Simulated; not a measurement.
# H_O (−1) in a 96-atom cell of SiO2 (P4_2/mnm), part 2 of 2

One charge state (−1) of a hydrogen on a lattice site in SiO2 (P4_2/mnm), run in a cell of 96 host atoms with 1 O taken out and 1 H put in.

Plane-wave PAW DFT, r2SCAN; relaxation and single points of a defect supercell at fixed charge in a uniform background.

So far. Step 2 (Relaxation, r2SCAN): Among the atoms that came to bonding distance: Si28–H81 1.39 Å (from 1.81); Si85–Si74 2.36 Å (from 2.67).

## 3. Levels and charges at this geometry

Level of this step: plane-wave PAW DFT, r2SCAN; single point of a charged defect supercell on the structure relaxed with r2SCAN; PAW set soft_1.

The relaxed structure is kept and the sampling changed to a 2×2×2 shifted mesh. This run also reports how far each state near the gap is spread.

The sampling is now a 2×2×2 shifted mesh.

qm1.point/input.yaml

```yaml
crystal:
  checkpoint: "../qm1.relax.run"
  host: checkpoint
total_charge: -1
basis:
  ecutwfc: 500
  xc_grid: 2
hamiltonian:
  xc: r2scan
  pseudopotentials: { kind: paw, paw: { folder: soft_1 } }
kpoints:
  mp_grid: { grid: [2, 2, 2], shift: [0.5, 0.5, 0.5] }
scf:
  occupations: { method: fermi_dirac, width: 0.01 }
  max_iter: 60
output:
  forces: true
  eigenvalues: true
  charged_corrections:
    epsilon: [3.41, 3.41, 3.58]
    static_epsilon: [11.6, 11.6, 9.01]
    defect_position: [0.528052, 0.721948, 0.375]
  eigenstates: { localisation: true }
  populations: true
  band_densities: [{ bands: [v1, v1] }, { bands: [c1, c1] }]
  write_density: true
  write_potential: true
  volumetric_format: npy
checkpoint:
  read: "../qm1.relax.run"
  write: "../qm1.point.run"
  compress: false
  write_wavefunctions: false
  write_every: 100000
```

Run with:

```bash
$ dft run input.yaml --threads 8 --pin off --max-ram 22609MiB --backend cpu --events-out ev --progress --plain --runs-dir out
```

Numbers of over 12 decimals in the logs are rounded to 6 here.

The log of the run:

```text
[...]
crystal.checkpoint: the structure is that of <dir>, a `relax` run, at its step 10: its result, under r2scan at a charge of -1 e; 96 atoms read, 0 with a starting moment; crystal.structure_sha256 for this input is
[...]
Crystal: 96 atoms, lattice volume = 747.688 Å³
Basis set: ecut = 500 eV, 18959 PW (Γ), exchange–correlation on 150×150×180 points (8 copies of the dense FFT grid, shifted against one another)
Bands: 350, of which v1, the nominal top of the filled ones, is band 254 counted from 1 (253 counted from 0)
Symmetry: 1 space group operations
[...]
k-points: 4 of 8 (time reversal used)
[...]
Stability of the state it starts from, as read at its close in the unpolarized treatment: not read negative (Ritz values of 1 − χ₀K, real part plus size of imaginary part, from 0.84 to 1.2, by its mixing steps under no symmetry)
[...]
SCF iter   5: F=-56377.606781 eV  HF=-56377.606781 eV  |F-HF|=4.41e-8  |Δ(HF+E_count)|=   1.71e-7  Δρ=3.89e-6  dr2=7.17e-8  dr2_τ=1.09e-8  ethr=1.97e-11  ⟨swp⟩=24.8  Hψ=12631  notcnv=0
SCF 1 converged in 5 iterations: F = -56377.606781 eV  dr2 = 7.17e-8
[...]
SCF converged after 5 iterations
Free energy (F): -56377.606781 eV
[...]
Internal energy: -56377.606781 eV  (E = F + TS)
E sigma→0 (E₀):  -56377.606781 eV
Fermi energy:    14.846077 eV
[...]
--- Forces (eV/Å), atoms counted from 1 ---
  atom   1  Si    -0.00081045     0.00091107     0.00454434
  atom   2  Si     0.00000253    -0.00063864    -0.00071455
  [... 25 atoms left out ...]
  atom  28  Si     0.00911968    -0.01116306     0.00023070
  [... 45 atoms left out ...]
  atom  74  Si     0.00874002    -0.01302799    -0.01116042
  [... 3 atoms left out ...]
  atom  78  O     -0.02826914    -0.02102416     0.00025569
  atom  79  O      0.02930060     0.02699477     0.00296665
  atom  80  O     -0.00483678     0.02138597     0.00061878
  atom  81  H     -0.01169742     0.01037374    -0.00256264
  atom  82  O      0.02344753    -0.02204342     0.00063019
  atom  83  O     -0.00632037     0.00764396     0.00252225
  [... 1 atom left out ...]
  atom  85  Si     0.00977060    -0.00757436     0.00499713
  [... 3 atoms left out ...]
  atom  89  O     -0.01728624    -0.00131072    -0.00042574
  [... 7 atoms left out ...]
  max |Σ_I F_I| component: 2.63e-3 eV/Å
[...]
F Makov-Payne    = n/a  (the rows are of the electrons' constant alone; dft place-levels tells what screens the charge)
[...]
--- Band table (eV) ---
[...]
[... further k-points left out ...]
--- Löwdin populations: 96 sites ---
  site symbol       q [e]
     0     Si      2.3573
     1     Si      2.3411
  [... 25 atoms left out ...]
    27     Si      2.6117
  [... 45 atoms left out ...]
    73     Si      2.7013
  [... 3 atoms left out ...]
    77      O      6.7328
    78      O      6.7328
    79      O      6.7329
    80      H      1.1795
    81      O      6.7409
    82      O      6.7604
  [... 1 atom left out ...]
    84     Si      2.7018
  [... 3 atoms left out ...]
    88      O      6.7329
  [... 7 atoms left out ...]
  spilling = 0.012040 (of n_electrons = 508.000000)
--- Band densities, each state counted as filled ---
  window                                       electrons  max residual (eV)  cut levels
  bands: [v1, v1]                               2.000000             2.2e-9           0
  bands: [c1, c1]                               2.000000             3.3e-4           0
```

It took 82 s on 8 threads of Arm Neoverse V2, shared host; peak memory 6.1 GiB.

Under r2SCAN at a 2×2×2 shifted mesh the largest force component on this structure is 0.04 eV/Å.

From eigenstates.tsv, first k-point; energies on the run's zero. The participation number counts the atoms that a state is spread over, of 96; bands count from 0.

```csv
spin,band,energy (eV),occupation,participation,largest share on,share
both,248,9.081,2.00,52.2,O82,0.03
both,249,9.182,2.00,39.9,O83,0.07
both,250,9.246,2.00,30.5,O44,0.08
both,251,9.374,2.00,38.4,H81,0.06
both,252,9.852,2.00,63.6,O31,0.02
both,253,13.191,2.00,8.2,H81,0.21
both,254,16.500,0.00,11.7,Si74,0.18
both,255,17.016,0.00,78.0,Si74,0.04
both,256,18.002,0.00,75.6,Si4,0.03
both,257,18.266,0.00,63.1,Si4,0.04
both,258,18.330,0.00,57.7,Si14,0.05
```

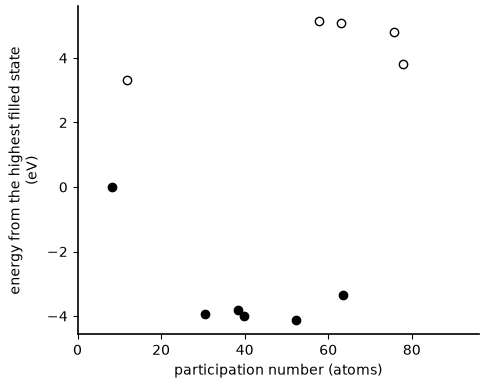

States next to the filling edge at the first k-point: energy against spread. Filled marks are occupied, open marks empty.

Under r2SCAN at the first k-point of a 2×2×2 shifted mesh, the highest filled state is spread over 8 of 96 atoms, and the lowest empty one, 3.31 eV above it, is spread over 12 of 96 atoms.

Valence electrons by atom (Löwdin), nearest atoms first, with the excess over far atoms of the same element, which can also hold differences between inequivalent host sites (the log counts sites from 0):

```csv
atom,distance from the centre (Å),electrons,excess
H81,0.57,1.179,-
Si74,1.69,2.701,0.354
Si85,1.70,2.702,0.355
Si28,1.96,2.612,0.264
O78,2.52,6.733,-0.006
O80,2.53,6.733,-0.006
O89,2.53,6.733,-0.006
O79,2.53,6.733,-0.006
```

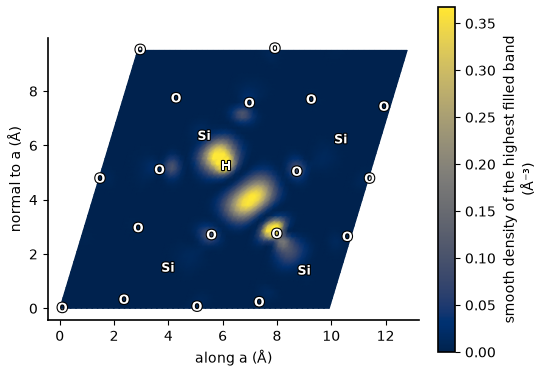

Smooth density of the highest filled band in the ab plane at fractional z = 0.375, through the centre, with atoms of Si and O and H within 0.45 Å of it.

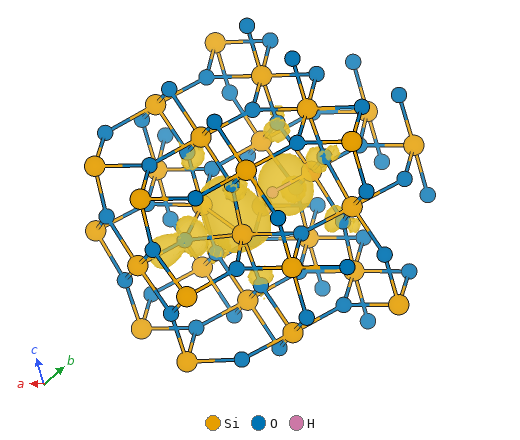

Surface of smooth density of the highest filled band = 0.04 Å⁻³, which holds about 70 % of the integral of its size. Atoms within 5.5 Å of the centre are drawn.

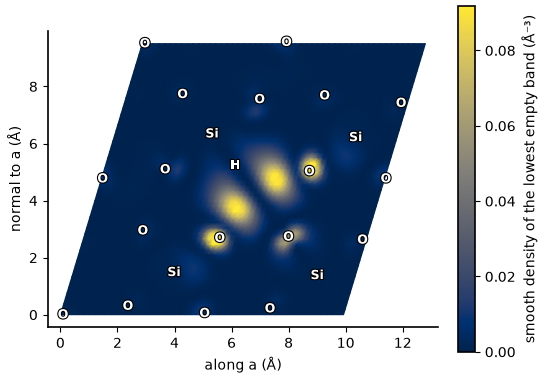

Smooth density of the lowest empty band in the ab plane at fractional z = 0.375, through the centre, with atoms of Si and O and H within 0.45 Å of it.

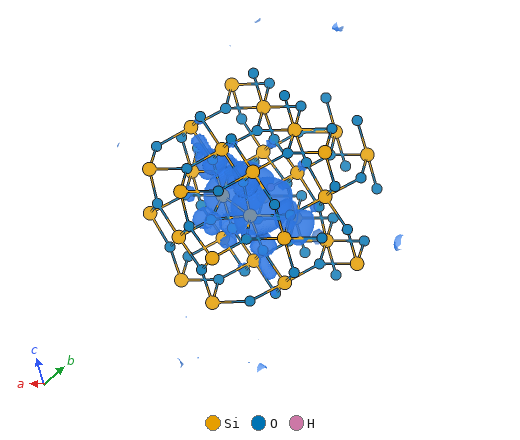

Surface of smooth density of the lowest empty band = 0.015 Å⁻³, which holds about 70 % of the integral of its size. Atoms within 5.5 Å of the centre are drawn.

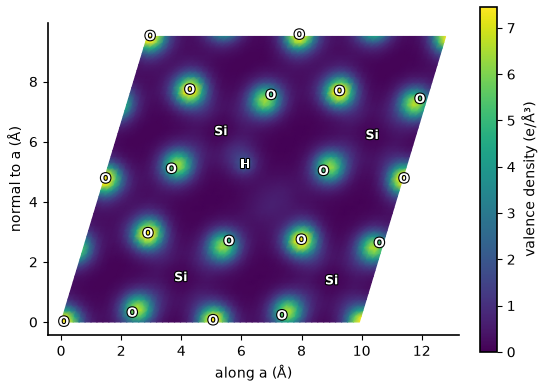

Valence density in the ab plane at fractional z = 0.375, through the centre, with atoms of Si and O and H within 0.45 Å of it. It is the smooth field of the valence electrons, not physical close to the nuclei.

## 4. What came out

| Property | Result |
| --- | --- |
| charge | −1 |
| total moment | none, the run has no spin polarisation |
| energy gained in the first finished relaxation of this state as set up | 5.79 eV, from the randomly displaced start |
| largest displacement from the ideal sites | 0.57 Å |
| neighbours of H81 | Si 1.39, Si 2.14, Si 2.14, O 2.26, O 2.26, O 2.26, O 2.26 Å |
| correction by place-levels, image charge and alignment (r2SCAN) | 0.29 eV |
| move of H81 off its site | 0.57 Å |
| highest filled state at the first k-point | spread over 8 of 96 atoms |
| lowest empty state at the first k-point | 3.31 eV above it, spread over 12 of 96 atoms |

What this shows: At charge −1 the cell relaxes by 5.79 eV from its start (a figure that depends in part on that start) in its first finished relaxation; after the last one (r2SCAN) atoms stand up to 0.57 Å from the ideal sites; at the first k-point the highest filled state is spread over 8 of 96 atoms and the lowest empty one lies 3.31 eV above it. place-levels (r2SCAN) holds charge −1 at 0 μB, and puts (0/−1) at 4.25 eV (no change of the lowest state) above the valence top, with a gap of 6.53 eV. The energy fell by 5.793 eV from the randomly displaced start; against the sites as typed, H81 ends farthest off, by 0.57 Å, once the mean shift is taken out. Against a neutral run at the same places, place-levels reads the difference in charge as narrow (0.91 Å where it is widest against the cell, wide from 1.37 Å); the carrier so read can be that of either run. Limits: r2SCAN makes the gap too small and tends to spread out bound carriers.

[Logs are printed without paths, hosts, clocks, repeated set-up lines and the standing remarks that a program may print on its own settings, such as how far it seeks lower states.]

[Hosts, paths, dates, database ids (printed as entryN), source tags and the programs' standing remarks are cut or masked in the printed files.]

[A defect's name tells the site on which it was built; relaxed atoms can leave that site.]

[For some hosts the program warned that the k-mesh of the response run may be too coarse for force constants and the static dielectric constant; such warnings are not shown here.]
